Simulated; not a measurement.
**SiC: a frozen normal mode**

This session takes SiC and sets out to trace the energy along mode 10.

Method: DFT PBE, scalar-relativistic, plane waves, PAW.

## Step 1: The system as given

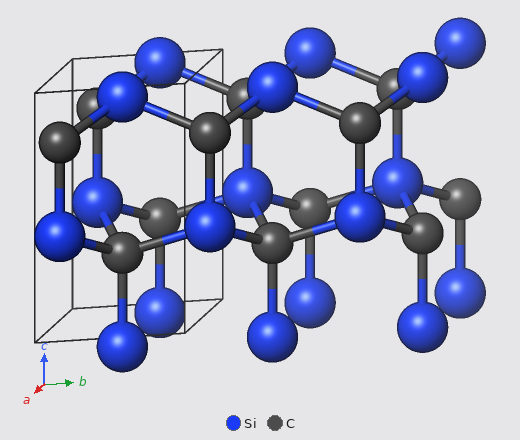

The starting structure, seen slightly off an axis (silicon blue, carbon dark grey). 2×3×1 cells are drawn.

Structure file:

```
CELL_PARAMETERS angstrom
3.09177 0.00000 0.00000
-1.54588 2.67755 0.00000
0.00000 0.00000 5.07402
ATOMIC_POSITIONS crystal
Si 0.33333 0.66667 0.00456
Si 0.66667 0.33333 0.50456
C 0.33333 0.66667 0.38044
C 0.66667 0.33333 0.88044
```

It is the result of an earlier relaxation at this level (volume 10.50 Å³/atom; gap on the mesh: 2.31 eV).

## Step 2: Zero of energy

The reference gives a free energy of -1774.3091 eV, pressure 0.04 GPa, largest force 0.003 eV/Å and gap on the mesh 2.31 eV. It was computed beforehand with the settings of the runs below.

## Step 3: Next: a frozen normal mode

Mode 10 of the phonon run on this cell, counted from the lowest, is frozen in: each atom moves by x times its row below, so x is the largest displacement.

```
atom      ux      uy     uz
 Si1  -0.302  -0.302  0.000
 Si2  -0.302  -0.302  0.000
  C3   0.707   0.707  0.000
  C4   0.707   0.707  0.000
```

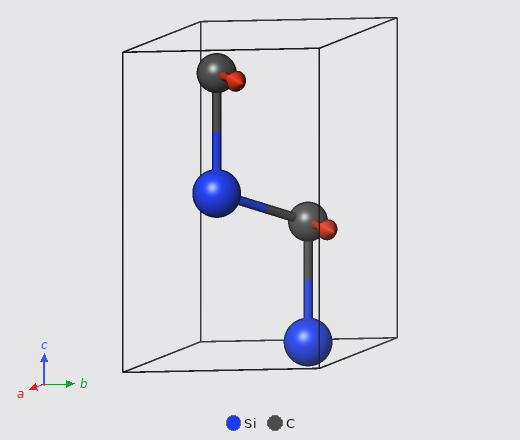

The mode's pattern as arrows, enlarged. Each atom of the cell is drawn once.

## Step 4: x = -0.200 Å

File input.yaml:

```yaml
crystal:
  lattice:
    - [3.0917664073, 0.0, 0.0]
    - [-1.5458832036, 2.6775482513, 0.0]
    - [0.0, 0.0, 5.0740211774]
  atoms:
    - { symbol: Si, position: [0.3641894456, 0.6892549086, 0.0045635313] }
    - { symbol: Si, position: [0.697522779, 0.3559215753, 0.5045635313] }
    - { symbol: C, position: [0.2611833113, 0.6138491848, 0.3804364687] }
    - { symbol: C, position: [0.5945166447, 0.2805158515, 0.8804364687] }
basis:
  ecutwfc: 420
kpoints:
  mp_grid: { grid: [12, 12, 6] }
hamiltonian:
  xc: pbe
scf:
  occupations: { method: gaussian, width: 0.05 }
output:
  forces: true
  stress: true
  eigenvalues: true
```

Run with:

```console
dft run input.yaml --threads 2 --pin off --max-ram 5120MiB --backend cpu --events-out ev --progress --plain --runs-dir out
```

Log, cut to the lines that bear on the results:

```text
Warning: RAYON_NUM_THREADS=2 ignored (pool sized by the plan → 2); use --threads N
[...]
Pseudopotentials: kind: paw
Pseudopotential: Si, paw, valence charge 4, recommended cutoff 420 eV (normal), Si.paw
Pseudopotential: C, paw, valence charge 4, recommended cutoff 420 eV (normal), C.paw
Functional definition: PBE
[...]
Crystal: 4 atoms, lattice volume = 42.005 Å³
Basis set: ecut = 420 eV, 809 PW (Γ), exchange–correlation on 48×48×72 points (8 copies of the dense FFT grid, shifted against one another)
Bands: 12, of which v1, the nominal top of the filled ones, is band 8 counted from 1 (7 counted from 0)
Symmetry: 1 space group operations
Space group: P1 (ITA 1), of the structure as read, at distance tolerance 3.5e-5 Å
k-points: 436 of 864 (time reversal used)
[...]
SCF iter   1: F=—  HF=-1772.727813 eV  |F-HF|=—  |Δ(HF+E_count)|=         —  Δρ=2.79e-3  dr2=2.31e-3  ethr=1.77e-3  ⟨swp⟩=5.3  Hψ=34973  notcnv=0
[...]
SCF iter   6: F=-1772.728887 eV  HF=-1772.728887 eV  |F-HF|=2.22e-9  |Δ(HF+E_count)|=   3.09e-7  Δρ=8.31e-6  dr2=2.09e-8  ethr=6.25e-10  ⟨swp⟩=3.6  Hψ=21491  notcnv=0
[...]
SCF converged after 6 iterations
Free energy (F): -1772.728887 eV
[...]
E sigma→0 (E₀):  -1772.728887 eV
Fermi energy:    10.879170 eV
[...]
--- Forces (eV/Å), atoms counted from 1 ---
  atom   1  Si    -1.81169790    -3.98935452     1.31025374
  atom   2  Si    -6.32451622    -4.05855534     1.94131660
  atom   3  C      6.39110038     4.05807561    -1.96991275
  atom   4  C      1.74508172     3.98978993    -1.28175921
[...]
--- Stress (GPa, compression-positive) ---
       14.780544       5.897033     -10.000000
        5.897033      12.818188      -9.779723
       -9.999994      -9.779722       2.560167
  P = ⅓ Tr σ = 10.0530 GPa (100.530 kbar)
--- Band table (eV; the first three rows and the last of 436) ---
  k-point 0: bands = ["-6.0657", "-2.6346", "0.8307", "7.4204", "7.6086", "9.0415", "9.8334", "10.2118", "13.6730", "15.1918", "15.7618", "15.9731"]
[...]
```

Wall time 5 s (2 threads of Intel Xeon 6975P-C (Granite Rapids), shared host); peak memory 0.58 GiB.

## Step 5: Point x = 0.150 Å

File input.yaml:

```yaml
crystal:
  lattice:
    - [3.0917664073, 0.0, 0.0]
    - [-1.5458832036, 2.6775482513, 0.0]
    - [0.0, 0.0, 5.0740211774]
  atoms:
    - { symbol: Si, position: [0.3101912491, 0.6497254852, 0.0045635313] }
    - { symbol: Si, position: [0.6435245824, 0.3163921519, 0.5045635313] }
    - { symbol: C, position: [0.3874458498, 0.7062797781, 0.3804364687] }
    - { symbol: C, position: [0.7207791832, 0.3729464447, 0.8804364687] }
basis:
  ecutwfc: 420
kpoints:
  mp_grid: { grid: [12, 12, 6] }
hamiltonian:
  xc: pbe
scf:
  occupations: { method: gaussian, width: 0.05 }
output:
  forces: true
  stress: true
  eigenvalues: true
```

Run with:

```console
dft run input.yaml --threads 2 --pin off --max-ram 5120MiB --backend cpu --events-out ev --progress --plain --runs-dir out
```

Log, cut to the lines that bear on the results:

```text
Warning: RAYON_NUM_THREADS=2 ignored (pool sized by the plan → 2); use --threads N
[...]
[... 4 set-up lines as earlier in the session ...]
[...]
Crystal: 4 atoms, lattice volume = 42.005 Å³
Basis set: ecut = 420 eV, 809 PW (Γ), exchange–correlation on 48×48×72 points (8 copies of the dense FFT grid, shifted against one another)
Bands: 12, of which v1, the nominal top of the filled ones, is band 8 counted from 1 (7 counted from 0)
[... 2 set-up lines as earlier in the session ...]
k-points: 436 of 864 (time reversal used)
[...]
SCF iter   1: F=—  HF=-1773.432691 eV  |F-HF|=—  |Δ(HF+E_count)|=         —  Δρ=2.73e-3  dr2=2.75e-3  ethr=1.77e-3  ⟨swp⟩=5.1  Hψ=34526  notcnv=0
[...]
SCF iter   6: F=-1773.433171 eV  HF=-1773.433171 eV  |F-HF|=6.11e-9  |Δ(HF+E_count)|=   1.61e-7  Δρ=9.08e-6  dr2=1.86e-8  ethr=6.25e-10  ⟨swp⟩=3.3  Hψ=21410  notcnv=0
[...]
SCF converged after 6 iterations
Free energy (F): -1773.433171 eV
[...]
E sigma→0 (E₀):  -1773.433171 eV
Fermi energy:    10.834489 eV
[...]
--- Forces (eV/Å), atoms counted from 1 ---
  atom   1  Si     4.18542776     2.95174087     1.02743440
  atom   2  Si     1.71732983     2.93009075     0.77045073
  atom   3  C     -1.67575615    -2.93026630    -0.75796434
  atom   4  C     -4.22703482    -2.95159614    -1.04000269
[...]
--- Stress (GPa, compression-positive) ---
        7.996140       3.312977       6.921520
        3.312977       7.369480       6.869375
        6.921517       6.869374       1.234819
  P = ⅓ Tr σ = 5.5335 GPa (55.335 kbar)
--- Band table (eV; the first three rows and the last of 436) ---
  k-point 0: bands = ["-6.0424", "-2.5782", "0.8293", "7.6763", "7.7858", "9.0522", "9.7195", "10.0388", "13.8534", "15.3177", "15.8368", "15.9658"]
[...]
```

Run time: 5.3 s. Hardware: 2 threads of Intel Xeon 6975P-C (Granite Rapids), shared host; peak memory 0.58 GiB.

## Step 6: At x = -0.100 Å

File input.yaml:

```yaml
crystal:
  lattice:
    - [3.0917664073, 0.0, 0.0]
    - [-1.5458832036, 2.6775482513, 0.0]
    - [0.0, 0.0, 5.0740211774]
  atoms:
    - { symbol: Si, position: [0.3487613895, 0.6779607876, 0.0045635313] }
    - { symbol: Si, position: [0.6820947228, 0.3446274543, 0.5045635313] }
    - { symbol: C, position: [0.2972583223, 0.6402579257, 0.3804364687] }
    - { symbol: C, position: [0.6305916557, 0.3069245924, 0.8804364687] }
basis:
  ecutwfc: 420
kpoints:
  mp_grid: { grid: [12, 12, 6] }
hamiltonian:
  xc: pbe
scf:
  occupations: { method: gaussian, width: 0.05 }
output:
  forces: true
  stress: true
  eigenvalues: true
```

Run with:

```console
dft run input.yaml --threads 2 --pin off --max-ram 5120MiB --backend cpu --events-out ev --progress --plain --runs-dir out
```

Log, cut to the lines that bear on the results:

```text
Warning: RAYON_NUM_THREADS=2 ignored (pool sized by the plan → 2); use --threads N
[...]
[... 4 set-up lines as earlier in the session ...]
[...]
Crystal: 4 atoms, lattice volume = 42.005 Å³
Basis set: ecut = 420 eV, 809 PW (Γ), exchange–correlation on 48×48×72 points (8 copies of the dense FFT grid, shifted against one another)
Bands: 12, of which v1, the nominal top of the filled ones, is band 8 counted from 1 (7 counted from 0)
[... 2 set-up lines as earlier in the session ...]
k-points: 436 of 864 (time reversal used)
[...]
SCF iter   1: F=—  HF=-1773.923674 eV  |F-HF|=—  |Δ(HF+E_count)|=         —  Δρ=2.70e-3  dr2=3.05e-3  ethr=1.77e-3  ⟨swp⟩=5.1  Hψ=34389  notcnv=0
[...]
SCF iter   6: F=-1773.923765 eV  HF=-1773.923765 eV  |F-HF|=2.17e-8  |Δ(HF+E_count)|=   1.04e-8  Δρ=5.45e-6  dr2=2.74e-8  ethr=6.25e-10  ⟨swp⟩=4.9  Hψ=18535  notcnv=0
[...]
SCF converged after 6 iterations
Free energy (F): -1773.923765 eV
[...]
E sigma→0 (E₀):  -1773.923765 eV
Fermi energy:    10.761533 eV
[...]
--- Forces (eV/Å), atoms counted from 1 ---
  atom   1  Si    -1.38715415    -1.92117897     0.35930157
  atom   2  Si    -2.46214349    -1.92537282     0.43334546
  atom   3  C      2.48200818     1.92536024    -0.43746567
  atom   4  C      1.36729616     1.92119402    -0.35518131
[...]
--- Stress (GPa, compression-positive) ---
        3.467959       1.469300      -4.362950
        1.469299       3.343588      -4.356112
       -4.362948      -4.356113       0.492064
  P = ⅓ Tr σ = 2.4345 GPa (24.345 kbar)
--- Band table (eV; the first three rows and the last of 436) ---
  k-point 0: bands = ["-6.0243", "-2.5353", "0.8289", "7.9047", "7.9541", "9.0997", "9.5902", "9.8305", "13.9919", "15.4042", "15.9215", "15.9803"]
[...]
```

Run time: 4.7 s. Hardware: 2 threads of Intel Xeon 6975P-C (Granite Rapids), shared host; peak memory 0.58 GiB.

## Step 7: x = 0.050 Å

File input.yaml:

```yaml
crystal:
  lattice:
    - [3.0917664073, 0.0, 0.0]
    - [-1.5458832036, 2.6775482513, 0.0]
    - [0.0, 0.0, 5.0740211774]
  atoms:
    - { symbol: Si, position: [0.3256193053, 0.6610196062, 0.0045635313] }
    - { symbol: Si, position: [0.6589526386, 0.3276862728, 0.5045635313] }
    - { symbol: C, position: [0.3513708388, 0.6798710371, 0.3804364687] }
    - { symbol: C, position: [0.6847041722, 0.3465377038, 0.8804364687] }
basis:
  ecutwfc: 420
kpoints:
  mp_grid: { grid: [12, 12, 6] }
hamiltonian:
  xc: pbe
scf:
  occupations: { method: gaussian, width: 0.05 }
output:
  forces: true
  stress: true
  eigenvalues: true
```

Run with:

```console
dft run input.yaml --threads 2 --pin off --max-ram 5120MiB --backend cpu --events-out ev --progress --plain --runs-dir out
```

Log, cut to the lines that bear on the results:

```text
[...]
SCF converged after 6 iterations
Free energy (F): -1774.213336 eV
[...]
E sigma→0 (E₀):  -1774.213336 eV
Fermi energy:    10.669047 eV
[...]
--- Forces (eV/Å), atoms counted from 1 ---
  atom   1  Si     1.08312626     0.95045180     0.10534203
  atom   2  Si     0.81760734     0.95019568     0.09627848
  atom   3  C     -0.81243603    -0.95019673    -0.09567036
  atom   4  C     -1.08830245    -0.95045527    -0.10595282
[...]
--- Stress (GPa, compression-positive) ---
        0.882635       0.366737       2.111007
        0.366736       0.874849       2.110791
        2.111006       2.110793       0.129527
  P = ⅓ Tr σ = 0.6290 GPa (6.290 kbar)
--- Band table (eV; the first three rows and the last of 436) ---
  k-point 0: bands = ["-6.0128", "-2.5084", "0.8289", "8.0682", "8.0808", "9.2035", "9.4812", "9.6070", "14.0784", "15.4530", "15.9898", "16.0046"]
[...]
```

It took 4.9 s on 2 threads of Intel Xeon 6975P-C (Granite Rapids), shared host; peak memory 0.56 GiB.

## Step 8: x = 0.175 Å

File input.yaml:

```yaml
crystal:
  lattice:
    - [3.0917664073, 0.0, 0.0]
    - [-1.5458832036, 2.6775482513, 0.0]
    - [0.0, 0.0, 5.0740211774]
  atoms:
    - { symbol: Si, position: [0.3063342351, 0.646901955, 0.0045635313] }
    - { symbol: Si, position: [0.6396675684, 0.3135686216, 0.5045635313] }
    - { symbol: C, position: [0.3964646026, 0.7128819633, 0.3804364687] }
    - { symbol: C, position: [0.7297979359, 0.37954863, 0.8804364687] }
basis:
  ecutwfc: 420
kpoints:
  mp_grid: { grid: [12, 12, 6] }
hamiltonian:
  xc: pbe
scf:
  occupations: { method: gaussian, width: 0.05 }
output:
  forces: true
  stress: true
  eigenvalues: true
```

Run with:

```console
dft run input.yaml --threads 2 --pin off --max-ram 5120MiB --backend cpu --events-out ev --progress --plain --runs-dir out
```

Log, cut to the lines that bear on the results:

```text
Warning: RAYON_NUM_THREADS=2 ignored (pool sized by the plan → 2); use --threads N
[...]
[... 4 set-up lines as earlier in the session ...]
[...]
Crystal: 4 atoms, lattice volume = 42.005 Å³
Basis set: ecut = 420 eV, 809 PW (Γ), exchange–correlation on 48×48×72 points (8 copies of the dense FFT grid, shifted against one another)
Bands: 12, of which v1, the nominal top of the filled ones, is band 8 counted from 1 (7 counted from 0)
[... 2 set-up lines as earlier in the session ...]
k-points: 436 of 864 (time reversal used)
[...]
SCF iter   1: F=—  HF=-1773.108016 eV  |F-HF|=—  |Δ(HF+E_count)|=         —  Δρ=2.76e-3  dr2=2.54e-3  ethr=1.77e-3  ⟨swp⟩=5.2  Hψ=34739  notcnv=0
[...]
SCF iter   6: F=-1773.108771 eV  HF=-1773.108771 eV  |F-HF|=7.15e-9  |Δ(HF+E_count)|=   1.23e-7  Δρ=7.51e-6  dr2=1.06e-8  ethr=6.25e-10  ⟨swp⟩=3.4  Hψ=21402  notcnv=0
[...]
SCF converged after 6 iterations
Free energy (F): -1773.108771 eV
[...]
E sigma→0 (E₀):  -1773.108771 eV
Fermi energy:    10.860682 eV
[...]
--- Forces (eV/Å), atoms counted from 1 ---
  atom   1  Si     5.19741126     3.49318123     1.44030044
  atom   2  Si     1.79387674     3.45284423     1.02545142
  atom   3  C     -1.73991645    -3.45313468    -1.00598072
  atom   4  C     -5.25138445    -3.49289911    -1.45985924
[...]
--- Stress (GPa, compression-positive) ---
       11.082274       4.513003       8.379794
        4.513003       9.926252       8.266953
        8.379789       8.266952       1.808786
  P = ⅓ Tr σ = 7.6058 GPa (76.058 kbar)
--- Band table (eV; the first three rows and the last of 436) ---
  k-point 0: bands = ["-6.0535", "-2.6049", "0.8298", "7.5498", "7.6967", "9.0434", "9.7801", "10.1305", "13.7676", "15.2596", "15.7967", "15.9669"]
[...]
```

Run time: 4.9 s. Hardware: 2 threads of Intel Xeon 6975P-C (Granite Rapids), shared host; peak memory 0.57 GiB.

## Step 9: At x = 0.125 Å

File input.yaml:

```yaml
crystal:
  lattice:
    - [3.0917664073, 0.0, 0.0]
    - [-1.5458832036, 2.6775482513, 0.0]
    - [0.0, 0.0, 5.0740211774]
  atoms:
    - { symbol: Si, position: [0.3140482631, 0.6525490155, 0.0045635313] }
    - { symbol: Si, position: [0.6473815965, 0.3192156821, 0.5045635313] }
    - { symbol: C, position: [0.3784270971, 0.6996775928, 0.3804364687] }
    - { symbol: C, position: [0.7117604304, 0.3663442595, 0.8804364687] }
basis:
  ecutwfc: 420
kpoints:
  mp_grid: { grid: [12, 12, 6] }
hamiltonian:
  xc: pbe
scf:
  occupations: { method: gaussian, width: 0.05 }
output:
  forces: true
  stress: true
  eigenvalues: true
```

Run with:

```console
dft run input.yaml --threads 2 --pin off --max-ram 5120MiB --backend cpu --events-out ev --progress --plain --runs-dir out
```

Log, cut to the lines that bear on the results:

```text
[...]
SCF converged after 6 iterations
Free energy (F): -1773.704249 eV
[...]
E sigma→0 (E₀):  -1773.704249 eV
Fermi energy:    10.801139 eV
[...]
--- Forces (eV/Å), atoms counted from 1 ---
  atom   1  Si     3.27687655     2.43034555     0.69416231
  atom   2  Si     1.58185620     2.41999012     0.54761190
  atom   3  C     -1.55181039    -2.42006230    -0.54009934
  atom   4  C     -3.30694009    -2.43028652    -0.70170680
[...]
--- Stress (GPa, compression-positive) ---
        5.472011       2.298243       5.591911
        2.298243       5.168892       5.570995
        5.591908       5.570994       0.804889
  P = ⅓ Tr σ = 3.8153 GPa (38.153 kbar)
--- Band table (eV; the first three rows and the last of 436) ---
  k-point 0: bands = ["-6.0326", "-2.5549", "0.8290", "7.7961", "7.8728", "9.0700", "9.6548", "9.9381", "13.9286", "15.3659", "15.8794", "15.9705"]
[...]
```

Run time: 5.2 s. Hardware: 2 threads of Intel Xeon 6975P-C (Granite Rapids), shared host; peak memory 0.57 GiB.

## Step 10: At x = 0.075 Å

File input.yaml:

```yaml
crystal:
  lattice:
    - [3.0917664073, 0.0, 0.0]
    - [-1.5458832036, 2.6775482513, 0.0]
    - [0.0, 0.0, 5.0740211774]
  atoms:
    - { symbol: Si, position: [0.3217622912, 0.6581960759, 0.0045635313] }
    - { symbol: Si, position: [0.6550956245, 0.3248627426, 0.5045635313] }
    - { symbol: C, position: [0.3603895916, 0.6864732224, 0.3804364687] }
    - { symbol: C, position: [0.6937229249, 0.353139889, 0.8804364687] }
basis:
  ecutwfc: 420
kpoints:
  mp_grid: { grid: [12, 12, 6] }
hamiltonian:
  xc: pbe
scf:
  occupations: { method: gaussian, width: 0.05 }
output:
  forces: true
  stress: true
  eigenvalues: true
```

Run with:

```console
dft run input.yaml --threads 2 --pin off --max-ram 5120MiB --backend cpu --events-out ev --progress --plain --runs-dir out
```

Log, cut to the lines that bear on the results:

```text
[...]
SCF converged after 6 iterations
Free energy (F): -1774.093109 eV
[...]
E sigma→0 (E₀):  -1774.093109 eV
Fermi energy:    10.716904 eV
[...]
--- Forces (eV/Å), atoms counted from 1 ---
  atom   1  Si     1.73310822     1.43322510     0.23884085
  atom   2  Si     1.13268779     1.43192125     0.20798563
  atom   3  C     -1.12124100    -1.43191910    -0.20606490
  atom   4  C     -1.74456017    -1.43323023    -0.24075670
[...]
--- Stress (GPa, compression-positive) ---
        1.947729       0.825697       3.209877
        0.825697       1.908389       3.208258
        3.209876       3.208260       0.272991
  P = ⅓ Tr σ = 1.3764 GPa (13.764 kbar)
--- Band table (eV; the first three rows and the last of 436) ---
  k-point 0: bands = ["-6.0177", "-2.5197", "0.8289", "7.9972", "8.0251", "9.1438", "9.5304", "9.7189", "14.0421", "15.4330", "15.9594", "15.9927"]
[...]
```

Run time: 5.1 s. Hardware: 2 threads of Intel Xeon 6975P-C (Granite Rapids), shared host; peak memory 0.57 GiB.

## Step 11: At x = 0.025 Å

File input.yaml:

```yaml
crystal:
  lattice:
    - [3.0917664073, 0.0, 0.0]
    - [-1.5458832036, 2.6775482513, 0.0]
    - [0.0, 0.0, 5.0740211774]
  atoms:
    - { symbol: Si, position: [0.3294763193, 0.6638431364, 0.0045635313] }
    - { symbol: Si, position: [0.6628096526, 0.3305098031, 0.5045635313] }
    - { symbol: C, position: [0.3423520861, 0.6732688519, 0.3804364687] }
    - { symbol: C, position: [0.6756854194, 0.3399355186, 0.8804364687] }
basis:
  ecutwfc: 420
kpoints:
  mp_grid: { grid: [12, 12, 6] }
hamiltonian:
  xc: pbe
scf:
  occupations: { method: gaussian, width: 0.05 }
output:
  forces: true
  stress: true
  eigenvalues: true
```

Run with:

```console
dft run input.yaml --threads 2 --pin off --max-ram 5120MiB --backend cpu --events-out ev --progress --plain --runs-dir out
```

Log, cut to the lines that bear on the results:

```text
[...]
SCF converged after 6 iterations
Free energy (F): -1774.285181 eV
[...]
E sigma→0 (E₀):  -1774.285181 eV
Fermi energy:    10.621267 eV
[...]
--- Forces (eV/Å), atoms counted from 1 ---
  atom   1  Si     0.50683134     0.47374743     0.02816022
  atom   2  Si     0.44065204     0.47373293     0.02703834
  atom   3  C     -0.43934687    -0.47373383    -0.02695555
  atom   4  C     -0.50813908    -0.47374899    -0.02824620
[...]
--- Stress (GPa, compression-positive) ---
        0.251861       0.091641       1.046979
        0.091641       0.251383       1.046971
        1.046979       1.046972       0.048687
  P = ⅓ Tr σ = 0.1840 GPa (1.840 kbar)
--- Band table (eV; the first three rows and the last of 436) ---
  k-point 0: bands = ["-6.0099", "-2.5016", "0.8290", "8.1132", "8.1165", "9.2760", "9.4484", "9.5017", "14.1004", "15.4647", "16.0095", "16.0132"]
[...]
```

It took 5.1 s on 2 threads of Intel Xeon 6975P-C (Granite Rapids), shared host; peak memory 0.58 GiB.

## Step 12: All points together

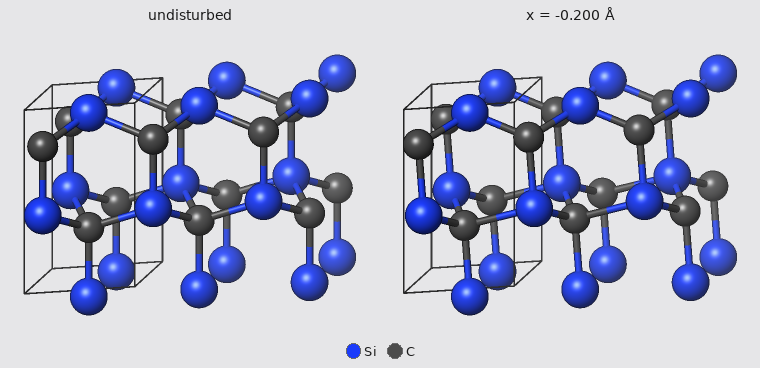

The undisturbed cell and the costliest point of the scan, at one scale, with neighbouring cells.

Collected from the runs (energy zero: the undisturbed cell):

```csv
x (Å),ΔE (meV/cell),force along the mode (eV/Å),pressure (GPa),gap on the mesh (eV)
-0.200,1580.2,16.338,10.1,1.34
-0.100,385.3,7.769,2.4,1.86
0.000,0.0,0.000,0.0,2.31
0.025,23.9,-1.913,0.2,2.24
0.050,95.7,-3.838,0.6,2.12
0.075,216.0,-5.785,1.4,2.00
0.125,604.8,-9.802,3.8,1.73
0.150,875.9,-11.897,5.5,1.59
0.175,1200.3,-14.070,7.6,1.46
```

Not run, since symmetry makes them alike: 0.200 repeats -0.200, -0.150 repeats 0.150, 0.100 repeats -0.100, -0.050 repeats 0.050. Energy, pressure and gap are the same there.

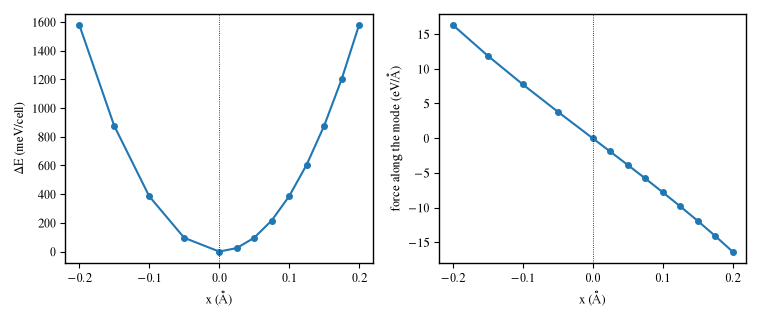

ΔE and force along the mode along the scan; points alike by symmetry are filled in.

## Step 13: What came out

| quantity | value |
| --- | --- |
| harmonic wavenumber of the mode | 779 cm⁻¹ |
| the same from the force at an amplitude of 0.025 Å | 779 cm⁻¹ |

**Reading.** The force at the smallest amplitude gives 779 cm⁻¹ against 779 cm⁻¹ from the phonon run, so the curve is close to a parabola there. The undisturbed cell stays the lowest of the sampled points. The gap on the mesh stays between 1.34 and 2.31 eV.
